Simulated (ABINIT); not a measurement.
**Optical-spectrum calculation, with input and output: LiRh (part 2 of 2)**

LiRh (P-6m2, 2 atoms in the cell); Kohn-Sham DFT of a periodic cell, PBEsol, PseudoDojo NC SR PBEsol v0.4.1 standard, no spin polarisation (ABINIT 10.8.3); cutoff 1088.46 eV, 18×18×10 k-mesh, cold smearing of 0.1 eV. The structure derives from a Materials Project entry.

Geometry of the input (Å; fractional positions):
```
2.6523  0.0000  0.0000
-1.3262  2.2970  0.0000
0.0000  0.0000  4.3266
Rh 0.6667  0.3333  0.0000
Li 0.0000  0.0000  0.5000
```

**What the program printed, continued**
```
--- !ResultsGS
iteration_state: {dtset: 1, }
comment   : Summary of ground state results
lattice_vectors:
- [  5.0121215,   0.0000000,   0.0000000, ]
- [ -2.5060607,   4.3406245,   0.0000000, ]
- [  0.0000000,   0.0000000,   8.1760974, ]
lattice_lengths: [   5.01212,    5.01212,    8.17610, ]
lattice_angles: [ 90.000,  90.000, 120.000, ] # degrees, (23, 13, 12)
lattice_volume:   1.7787703E+02
convergence: {deltae: -6.395E-13, res2:  7.930E-14, residm:  2.638E-04, diffor: null, }
etotal    :  -1.24379582E+02
entropy   :   0.00000000E+00
fermie    :   3.18035280E-01
cartesian_stress_tensor: # hartree/bohr^3
- [  1.56819729E-04,   0.00000000E+00,   0.00000000E+00, ]
- [  0.00000000E+00,   1.56819729E-04,   0.00000000E+00, ]
- [  0.00000000E+00,   0.00000000E+00,   3.77804930E-05, ]
pressure_GPa:  -3.4464E+00
xred      :
- [  6.6667E-01,   3.3333E-01,   0.0000E+00, Rh]
- [  0.0000E+00,   0.0000E+00,   5.0000E-01, Li]
cartesian_forces: # hartree/bohr
- [  1.67883328E-30,   9.69274845E-31,  -0.00000000E+00, ]
- [ -1.67883328E-30,  -9.69274845E-31,  -0.00000000E+00, ]
force_length_stats: {min:   1.93854969E-30, max:   1.93854969E-30, mean:   1.93854969E-30, }
...

 Integrated electronic density in atomic spheres:
 ------------------------------------------------
 Atom  Sphere_radius  Integrated_density
    1        2.00000         14.09003908
    2        2.00000          2.33611460
================================================================================

 ----iterations are completed or convergence reached----

 Mean square residual over all n,k,spin=   19.979E-08; max=  26.385E-05
 reduced coordinates (array xred) for    2 atoms
       0.666666666667      0.333333333333      0.000000000000
       0.000000000000      0.000000000000      0.500000000000
 rms dE/dt=  6.8704E-30; max dE/dt=  1.6829E-29; dE/dt below (all hartree)
    1       0.000000000000      0.000000000000      0.000000000000
    2       0.000000000000      0.000000000000      0.000000000000

 cartesian coordinates (angstrom) at end:
    1      1.32615023010000     0.76565319233333     0.00000000000000
    2      0.00000000000000     0.00000000000000     2.16330220500000

 cartesian forces (hartree/bohr) at end:
    1      0.00000000000000     0.00000000000000    -0.00000000000000
    2     -0.00000000000000    -0.00000000000000    -0.00000000000000
 frms,max,avg= 1.1192222E-30 1.6788333E-30   0.000E+00  0.000E+00  0.000E+00 h/b

 cartesian forces (eV/Angstrom) at end:
    1      0.00000000000000     0.00000000000000    -0.00000000000000
    2     -0.00000000000000    -0.00000000000000    -0.00000000000000
 frms,max,avg= 5.7552719E-29 8.6329078E-29   0.000E+00  0.000E+00  0.000E+00 e/A
 length scales=  1.889726125908  1.889726125908  1.889726125908 bohr
              =  1.000000000000  1.000000000000  1.000000000000 angstroms
 Fermi (or HOMO) energy (hartree) =   0.31804   Average Vxc (hartree)=  -0.42469
 Eigenvalues (hartree) for nkpt= 185  k points:
 kpt#   1, nband= 14, wtk=  0.00062, kpt=  0.0000  0.0000  0.0500 (reduced coord)
  -2.54659   -1.35892   -1.35832   -1.35832   -1.31821    0.09980    0.18720    0.24205
   0.24205    0.32909    0.32909    0.34504    0.60325    0.96990
      occupation numbers for kpt#   1
   2.00000    2.00000    2.00000    2.00000    2.00000    2.00000    2.00000    2.00000
   2.00000    0.00014    0.00014    0.00000    0.00000    0.00000
 prteigrs : prtvol=0 or 1, do not print more k-points.

--- !EnergyTerms
iteration_state     : {dtset: 1, }
comment             : Components of total free energy in Hartree
kinetic             :  4.40163941544750E+01
hartree             :  3.40592731102696E+01
xc                  : -2.04551525303777E+01
Ewald energy        : -7.68122901741405E+01
psp_core            :  2.71207251061504E+00
local_psp           : -1.10325260679896E+02
non_local_psp       :  2.42536942657654E+00
internal            : -1.24379594182478E+02
'-kT*entropy'       :  1.22938065258253E-05
total_energy        : -1.24379581888671E+02
total_energy_eV     : -3.38454084388625E+03
band_energy         : -1.35690585184265E+01
...

 Cartesian components of stress tensor (hartree/bohr^3)
  sigma(1 1)=  1.56819729E-04  sigma(3 2)=  0.00000000E+00
  sigma(2 2)=  1.56819729E-04  sigma(3 1)=  0.00000000E+00
  sigma(3 3)=  3.77804930E-05  sigma(2 1)=  0.00000000E+00

-Cartesian components of stress tensor (GPa)         [Pressure= -3.4464E+00 GPa]
- sigma(1 1)=  4.61379573E+00  sigma(3 2)=  0.00000000E+00
- sigma(2 2)=  4.61379573E+00  sigma(3 1)=  0.00000000E+00
- sigma(3 3)=  1.11154048E+00  sigma(2 1)=  0.00000000E+00

================================================================================
== DATASET  2 ==================================================================

--- !DatasetInfo
iteration_state: {dtset: 2, }
dimensions: {natom: 2, nkpt: 185, mband: 26, nsppol: 1, nspinor: 1, nspden: 1, mpw: 2190, }
cutoff_energies: {ecut:  40.0, pawecutdg:  -1.0, }
electrons: {nelect:   2.00000000E+01, charge:   0.00000000E+00, occopt:   4.00000000E+00, tsmear:   3.67493222E-03, }
meta: {optdriver: 0, ionmov: 0, optcell: 0, iscf: -3, paral_kgb: 0, }
...

 mkfilename : getden/=0, take file _DEN from output of DATASET   1.

 Real(R)+Recip(G) space primitive vectors, cartesian coordinates (Bohr,Bohr^-1):
 R(1)=  5.0121215  0.0000000  0.0000000  G(1)=  0.1995163  0.1151908  0.0000000
 R(2)= -2.5060607  4.3406245  0.0000000  G(2)=  0.0000000  0.2303816  0.0000000
 R(3)=  0.0000000  0.0000000  8.1760974  G(3)=  0.0000000  0.0000000  0.1223077
 Unit cell volume ucvol=  1.7787703E+02 bohr^3
 Angles (23,13,12)=  9.00000000E+01  9.00000000E+01  1.20000000E+02 degrees

 getcut: wavevector=  0.0000  0.0000  0.0000  ngfft=  30  30  48
         ecut(hartree)=     40.000   => boxcut(ratio)=   2.06205
--------------------------------------------------------------------------------

================================================================================

--- !BeginCycle
iteration_state: {dtset: 2, }
solver: {iscf: -3, nstep: 120, nline: 4, wfoptalg: 0, }
tolerances: {tolwfr: 1.00E-12, }
...

     iter   Etot(hartree)      deltaE(h)  residm     vres2
 Non-SCF case, kpt    1 (  0.00000  0.00000  0.05000), residuals and eigenvalues=
  2.05E-13  3.43E-13  2.97E-13  5.55E-13  2.72E-13  2.00E-13  7.98E-13  4.43E-13
  3.90E-13  4.32E-13  4.35E-13  2.47E-13  7.12E-13  2.56E-13  1.23E-13  1.90E-13
  3.14E-13  6.36E-13  3.63E-13  2.96E-13  6.00E-13  1.13E-13  1.60E-12  6.92E-09
  8.38E-05  1.39E-05
 -2.5466E+00 -1.3589E+00 -1.3583E+00 -1.3583E+00 -1.3182E+00  9.9799E-02
  1.8720E-01  2.4205E-01  2.4205E-01  3.2909E-01  3.2909E-01  3.4504E-01
  6.0325E-01  9.6990E-01  9.9795E-01  9.9795E-01  1.0939E+00  1.1393E+00
  1.1393E+00  1.2445E+00  1.2446E+00  1.2446E+00  1.2758E+00  1.3734E+00
  1.4745E+00  1.5189E+00
 prteigrs : prtvol=0 or 1, do not print more k-points.

--- !ResultsGS
iteration_state: {dtset: 2, }
comment   : Summary of ground state results
lattice_vectors:
- [  5.0121215,   0.0000000,   0.0000000, ]
- [ -2.5060607,   4.3406245,   0.0000000, ]
- [  0.0000000,   0.0000000,   8.1760974, ]
lattice_lengths: [   5.01212,    5.01212,    8.17610, ]
lattice_angles: [ 90.000,  90.000, 120.000, ] # degrees, (23, 13, 12)
lattice_volume:   1.7787703E+02
convergence: {deltae:  0.000E+00, res2:  0.000E+00, residm:  9.995E-13, diffor:  0.000E+00, }
etotal    :  -1.24379582E+02
entropy   :   0.00000000E+00
fermie    :   3.18035280E-01
cartesian_stress_tensor: null
pressure_GPa: null
xred      :
- [  6.6667E-01,   3.3333E-01,   0.0000E+00, Rh]
- [  0.0000E+00,   0.0000E+00,   5.0000E-01, Li]
cartesian_forces: null
force_length_stats: {min: null, max: null, mean: null, }
...

 Integrated electronic density in atomic spheres:
 ------------------------------------------------
 Atom  Sphere_radius  Integrated_density
    1        2.00000         14.09003909
    2        2.00000          2.33611460
================================================================================

 ----iterations are completed or convergence reached----

 Mean square residual over all n,k,spin=   43.321E-14; max=  99.950E-14
 reduced coordinates (array xred) for    2 atoms
       0.666666666667      0.333333333333      0.000000000000
       0.000000000000      0.000000000000      0.500000000000

 cartesian coordinates (angstrom) at end:
    1      1.32615023010000     0.76565319233333     0.00000000000000
    2      0.00000000000000     0.00000000000000     2.16330220500000
 length scales=  1.889726125908  1.889726125908  1.889726125908 bohr
              =  1.000000000000  1.000000000000  1.000000000000 angstroms
 Eigenvalues (hartree) for nkpt= 185  k points:
 kpt#   1, nband= 26, wtk=  0.00062, kpt=  0.0000  0.0000  0.0500 (reduced coord)
  -2.54659   -1.35892   -1.35832   -1.35832   -1.31821    0.09980    0.18720    0.24205
   0.24205    0.32909    0.32909    0.34504    0.60325    0.96990    0.99795    0.99795
   1.09394    1.13926    1.13926    1.24452    1.24461    1.24461    1.27576    1.37343
   1.47448    1.51885
      occupation numbers for kpt#   1
   2.00000    2.00000    2.00000    2.00000    2.00000    2.00000    2.00000    2.00000
   2.00000    0.00014    0.00014    0.00000    0.00000    0.00000    0.00000    0.00000
   0.00000    0.00000    0.00000    0.00000    0.00000    0.00000    0.00000    0.00000
   0.00000    0.00000
 prteigrs : prtvol=0 or 1, do not print more k-points.

--- !EnergyTerms
iteration_state     : {dtset: 2, }
comment             : Components of total free energy in Hartree
kinetic             :  4.40163942232639E+01
hartree             :  3.40592731102696E+01
xc                  : -2.04551525303777E+01
Ewald energy        : -7.68122901741405E+01
psp_core            :  2.71207251061504E+00
local_psp           : -1.10325260679896E+02
non_local_psp       :  2.42536951225035E+00
internal            : -1.24379594028015E+02
'-kT*entropy'       :  1.22938054489016E-05
total_energy        : -1.24379581734210E+02
...

--- !EnergyTermsDC
iteration_state     : {dtset: 2, }
comment             : '"Double-counting" decomposition of free energy'
band_energy         : -1.35690584961449E+01
Ewald energy        : -7.68122901741405E+01
psp_core            :  2.71207251061504E+00
xc_dc               : -3.67103180228070E+01
internal            : -1.24379594182477E+02
'-kT*entropy'       :  1.22938054489016E-05
total_energy_dc     : -1.24379581888672E+02
...

================================================================================
== DATASET  3 ==================================================================

--- !DatasetInfo
iteration_state: {dtset: 3, }
dimensions: {natom: 2, nkpt: 185, mband: 22, nsppol: 1, nspinor: 1, nspden: 1, mpw: 2190, }
cutoff_energies: {ecut:  40.0, pawecutdg:  -1.0, }
electrons: {nelect:   2.00000000E+01, charge:   0.00000000E+00, occopt:   4.00000000E+00, tsmear:   3.67493222E-03, }
meta: {optdriver: 8, wfk_task: 7, }
...

 mkfilename : getwfk/=0, take file _WFK from output of DATASET   2.

--------------------------------------------------------------------------------

 Computation of velocity matrix elements (DDK)

 Parameters extracted from the Abinit header:
    ecut:     40.0
    nkpt:    3240
    mband:   26
    nsppol:  1
    nspinor: 1
    useylm:  0
    inclvkb: 2
    bmin: 1, bmax: 26
    Computing diagonal and off-diagonal matrix elements
    Between band index bmin: 1, bmax: 26

== END DATASET(S) ==============================================================
================================================================================

 -outvars: echo values of variables after computation  --------
            acell      1.8897261259E+00  1.8897261259E+00  1.8897261259E+00 Bohr
           etotal1    -1.2437958189E+02
           etotal2    -1.2437958189E+02
           etotal3     0.0000000000E+00
            fcart1     1.6788332779E-30  9.6927484491E-31 -0.0000000000E+00
                      -1.6788332779E-30 -9.6927484491E-31 -0.0000000000E+00
            fcart3     0.0000000000E+00  0.0000000000E+00  0.0000000000E+00
                       0.0000000000E+00  0.0000000000E+00  0.0000000000E+00
            rprim      2.6523004602E+00  0.0000000000E+00  0.0000000000E+00
                      -1.3261502301E+00  2.2969595770E+00  0.0000000000E+00
                       0.0000000000E+00  0.0000000000E+00  4.3266044100E+00
           strten1     1.5681972938E-04  1.5681972941E-04  3.7780493033E-05
                       0.0000000000E+00  0.0000000000E+00  0.0000000000E+00
           strten3     0.0000000000E+00  0.0000000000E+00  0.0000000000E+00
                       0.0000000000E+00  0.0000000000E+00  0.0000000000E+00
           xangst      1.3261502301E+00  7.6565319233E-01  0.0000000000E+00
                       0.0000000000E+00  0.0000000000E+00  2.1633022050E+00
             xred      6.6666666667E-01  3.3333333333E-01  0.0000000000E+00
                       0.0000000000E+00  0.0000000000E+00  5.0000000000E-01
 Calculation completed.
```

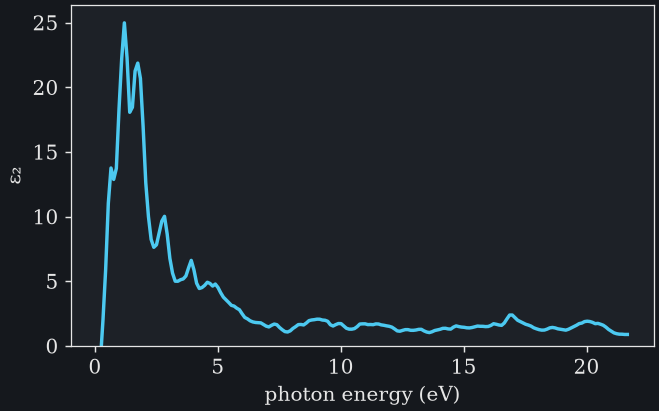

Figure 1. Imaginary part of the dielectric function (first component that the program prints). The highest peak, 25.0, lies at 1.20 eV.

**Key numbers**

```json
{"quantity": "outcome", "value": "converged"}
{"quantity": "space group (tolerance 0.01 Å)", "value": "P-6m2 (187)"}
{"quantity": "electrons treated", "value": "20"}
{"quantity": "free energy", "value": "−3384.5408 eV"}
{"quantity": "Fermi energy", "value": "8.654 eV"}
{"quantity": "gap on the k-point mesh", "value": "none (metallic)"}
{"quantity": "pressure", "value": "−3.45 GPa"}
{"quantity": "largest force (length of the vector)", "value": "under 0.001 eV/Å"}
{"quantity": "wall time", "value": "3.2 min (CPU time 12 min)"}
{"quantity": "peak memory", "value": "4.7 GiB"}
```

The record of the run, not the program, notes: Slow version without MPI-IO support. Processors send data to master. Points of doubt noted for this run: no intraband term.

Hardware: 4 MPI ranks of Intel Xeon Platinum 8259CL (Skylake/Cascade Lake). The host was shared with other jobs.
